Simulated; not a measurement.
# Collinear magnetic orders of MnGe

Does MnGe prefer parallel or opposed moments?

Program: an electronic-structure code. Level of theory: PBEsol; plane-wave spin-polarised DFT, collinear, default PAW files, self-consistent single point. Results are calculated unless marked as measured.

Experimental background.

“Magnetic ground state and spin fluctuations in MnGe chiral magnet as studied by Muon Spin Rotation” (2016, arxiv:1602.01756) quotes from earlier work for MnGe, B20 cubic (same polycrystalline sample, earlier work, 10 K): moment (ordered moment per Mn in the helical state) 1.83 μB [Ordered moment of the long-period helix at 10 K, from earlier neutron data; the …].

**1. The structure**

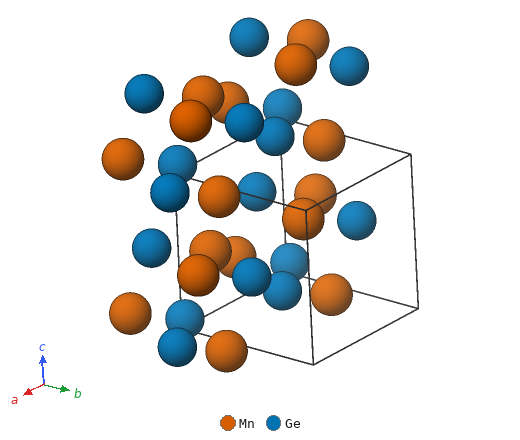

The starting structure, seen from a free direction (manganese orange, germanium blue). 2×1×2 cells are drawn.

**2. Order 1, typed as ferro ++++**

The density is converged from the given moments; the state reached depends on that start.

All moments start parallel, the simplest order.

File input.yaml:

```yaml
crystal:
  lattice:
    - [4.72500306, 0.0, 0.0]
    - [0.0, 4.72500306, 0.0]
    - [0.0, 0.0, 4.72500306]
  atoms:
    - { symbol: Mn, position: [0.63711182, 0.13711182, 0.36288818], spin: 3.5 }
    - { symbol: Mn, position: [0.13711182, 0.36288818, 0.63711182], spin: 3.5 }
    - { symbol: Mn, position: [0.36288818, 0.63711182, 0.13711182], spin: 3.5 }
    - { symbol: Mn, position: [0.86288818, 0.86288818, 0.86288818], spin: 3.5 }
    - { symbol: Ge, position: [0.34236337, 0.84236337, 0.65763663] }
    - { symbol: Ge, position: [0.84236337, 0.65763663, 0.34236337] }
    - { symbol: Ge, position: [0.65763663, 0.34236337, 0.84236337] }
    - { symbol: Ge, position: [0.15763663, 0.15763663, 0.15763663] }
magnetization:
  spin_polarized: true
kpoints:
  mp_grid: { grid: [8, 8, 8] }
hamiltonian:
  xc: pbesol
scf:
  occupations: { method: fermi_dirac, width: 0.15 }
checkpoint:
  write: ground.run
  compress: false
  write_wavefunctions: false
  write_every: 100000
```

On the command line:

```sh
> dft run input.yaml --threads 4 --pin off --max-ram 8192MiB --backend cpu --events-out ev --progress --plain --runs-dir out
```

Then come: start 2: antiferro ++−−; order 3, typed as antiferro q=(0,1/2,1/2) +−+−+−+−; start 4: antiferro q=(0,1/2,1/2) +−−++−+−; energies of the orders. Settings of the main run: cutoff 420 eV, 8×8×8 k-mesh, Fermi-Dirac occupations, smearing width 0.15 eV, start orbitals atoms, PAW set soft 2.

In doubt: warnings of the run leave room for a lower electronic state (in some of the runs), so energies may not be the lowest and differences between runs may mislead.

**Question.** What will these runs give for the largest site moment in that state and net moment a cell in that state?

The site moments add up to 6.96 μB, near the cell's 6.99 μB; the rest lies between the atoms. Symmetry leaves 2 kinds of site among the 8 atoms, and equivalent atoms carry values of equal size. Of the runs that finished, the ferromagnetic state from the start «ferro ++++» lies lowest, with moments up to 1.82 μB, 65 meV a magnetic atom below the next, an antiferromagnetic state.

| Property | Result |
| --- | --- |
| lowest state found | ferromagnetic (started as ferro ++++) |
| largest site moment in that state | 1.82 μB |
| net moment a cell in that state | 6.99 μB |
| next state | antiferromagnetic, 65.5 meV a magnetic atom higher |

A coupling run on the lowest state with moments reads a negative rotation (-0.93 meV a cell at q = (0.00, 0.00, 0.12) of its cell, a point of a coarse mesh), so another order, collinear or not, may lie lower; for orders in the ranking the self-consistent energies outweigh this reading. Not in the ranking, since the run did not finish: «antiferro q=(0,1/2,1/2) +−+−+−+−» and «antiferro q=(0,1/2,1/2) +−−++−+−». These are free energies at a smearing of 0.15 eV; extrapolated to zero width the step to the next state is 87.8 meV a magnetic atom.

Comparison with the measured values:

```
        quantity  measured         PBEsol
moment (Mn) (μB)      1.83  1.82 (-0.4 %)
```

Measured values from arxiv:1602.01756 (2016).

How well it matches: The moment is off by -0.4 %. No cell relaxation is part of this session.

Wall times in the study that this comes from, which may hold more runs than are used here (PBEsol, spin-polarised, MnGe, cutoff 420 eV), all on 4 threads of Arm Neoverse V2, shared host:

| run | atoms | k-mesh | runs | wall time |
| --- | --- | --- | --- | --- |
| SCF | 8 | 8×8×8 | 2 | 29 s to 2.8 min each |
| SCF (stopped at its time limit) | 16 | 8×4×8 | 2 | 5 min each |
| SCF, exchange couplings and bands, from a saved state | 8 | 8×8×8 | 1 | 35 min |

Each time is that of one step. Some steps read the files of earlier runs, which need not all be listed here.

[Logs and program files are shortened in this print: banners, set-up blocks, solver, clock and traceback lines can be left out without a mark of their own.]

[Logs are printed without paths, hosts, clocks, repeated set-up lines and the standing remarks that a program may print on its own settings, such as how far it seeks lower states.]

[Hosts, paths, dates, database ids (printed as entryN), source tags and the programs' standing remarks are cut or masked in the printed files.]

[Where a cell is said to come from a database of computed structures, the database is the Materials Project.]
